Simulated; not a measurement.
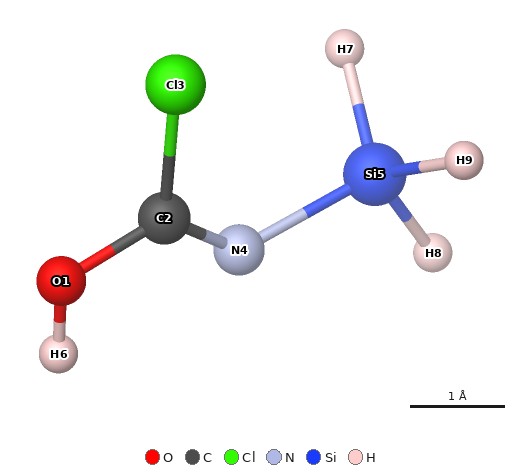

The input geometry (ball-and-stick view, seen at a tilt; atoms are numbered from 1 in the order of the input).

# Run report: CH4ClNOSi (charge −1), single-point calculation

- system: CH4ClNOSi, charge −1, multiplicity 2
- method: UKS r2SCAN/def2-TZVP

Some settings of this run were made unusual or wrong on purpose. The geometry comes from this level: PBE0-D4/def2-TZVP. Figures and captions count atoms from 1; the log counts them from 0 in places.

## Input file
```yaml
crystal:
  periodic: [false, false, false]
  atoms:
    - {symbol: O, position_ang: [-1.554230, 1.499770, 1.155896]}
    - {symbol: C, position_ang: [-0.568598, 0.685001, 0.788051]}
    - {symbol: Cl, position_ang: [0.501018, 0.456474, 2.153087]}
    - {symbol: N, position_ang: [-0.438901, 0.177557, -0.337911]}
    - {symbol: Si, position_ang: [0.806312, -0.888170, -0.904851]}
    - {symbol: H, position_ang: [-2.120763, 1.600125, 0.377302]}
    - {symbol: H, position_ang: [2.127217, -0.208242, -0.868663]}
    - {symbol: H, position_ang: [0.476029, -1.247905, -2.303295]}
    - {symbol: H, position_ang: [0.860413, -2.121011, -0.076716]}
basis:
  gaussian: {orbitals: def2-TZVP, final_grid: {core_spheres: 1, valence_spheres: 1, degree: 1}}
total_charge: -1
magnetization: {spin_polarized: true, initial_magnetization: 1}
hamiltonian: {xc: {name: r2SCAN}}
accuracy: high
output: {forces: true}
```

Run on 4 threads of Arm Neoverse V1, 23 GiB of memory available, shared host.

Command:
```bash
dft run in.yaml --threads 4 --pin off --events-out ev --progress --plain --max-ram 10444MiB
```

## The program's output
```
Functional definition: r2SCAN
  name "r2SCAN"
  cite "Furness, Kaplan, Ning, Perdew & Sun, J. Phys. Chem. Lett. 11, 8208 (2020) doi:10.1021/acs.jpclett.0c02405"
  cite "Furness, Kaplan, Ning, Perdew & Sun, J. Phys. Chem. Lett. 11, 9248 (2020) doi:10.1021/acs.jpclett.0c03077"
  parent r2scan
  parameter k0 = 0.174
  parameter k1 = 0.065
  parameter a1 = 4.9479
  exchange = r2scan_x(k0 = k0, k1 = k1, a1 = a1)
  correlation = r2scan_c
3442 factors; integrals over basis functions are off by at most 1.3e-8 eV
mean field evaluation 1: about -25029.0836 eV, gradient 4.0e1 eV
mean field evaluation 2: about -24973.9637 eV, gradient 1.1e2 eV
mean field evaluation 4: about -25036.1278 eV, gradient 1.3e1 eV
mean field evaluation 8: about -25037.0051 eV, gradient 2.4e0 eV
mean field evaluation 16: about -25462.1002 eV, gradient 3.8e1 eV
mean field evaluation 32: about -25568.7270 eV, gradient 4.5e-1 eV
mean field evaluation 64: about -25230.9063 eV, gradient 1.6e2 eV
mean field evaluation 96: about -25527.1643 eV, gradient 8.7e1 eV
mean field -25568.72956827 eV, -939.6334805267 hartree, gradient 2.8e-8 eV, S^2 5.657783; 2 other end points of the search recorded, 0 dependent functions left out
the calculation of the forces begins
reference -25568.72958472 eV, -939.6334811310 hartree; 29, 28 occupied and 162, 163 virtual orbitals, 3442 factors
Total energy: -25568.72958472 eV, -939.6334811310 hartree
Atom 0 at    -1.554230     1.499770     1.155896 Å, force    20.831913    -8.351110    26.942850 eV/Å
Atom 1 at    -0.568598     0.685001     0.788051 Å, force   -54.292904    28.040341   -47.912785 eV/Å
Atom 2 at     0.501018     0.456474     2.153087 Å, force   -40.476096    -1.916847   -91.727102 eV/Å
Atom 3 at    -0.438901     0.177557    -0.337911 Å, force    34.429038    13.078908   108.599081 eV/Å
Atom 4 at     0.806312    -0.888170    -0.904851 Å, force    29.739547   -12.774908    20.361040 eV/Å
Atom 5 at    -2.120763     1.600125     0.377302 Å, force    -2.609762     0.525375     7.593580 eV/Å
Atom 6 at     2.127217    -0.208242    -0.868663 Å, force    38.041891     8.888036     1.485947 eV/Å
Atom 7 at     0.476029    -1.247905    -2.303295 Å, force   -29.482795     5.998647   -41.027642 eV/Å
Atom 8 at     0.860413    -2.121011    -0.076716 Å, force     3.819167   -33.488441    15.685033 eV/Å
Dipole moment:    -1.034737     0.707718    -3.998919 e Å
```

## Outcome

```tsv
quantity	value
outcome	converged
total energy	−25568.7296 eV
⟨S²⟩	5.658
SCF solution under orbital rotations	stable
largest force (length of the vector)	114.674 eV/Å
wall time	26 s (CPU time 93 s)
peak memory	1 GiB
```

## What went wrong

A setting was made wrong on purpose: grid. The program still converged, but the numbers can't be taken as results for the intended system. ⟨S²⟩ is 5.66 against 0.75 for a pure state: the solution is spin-contaminated.
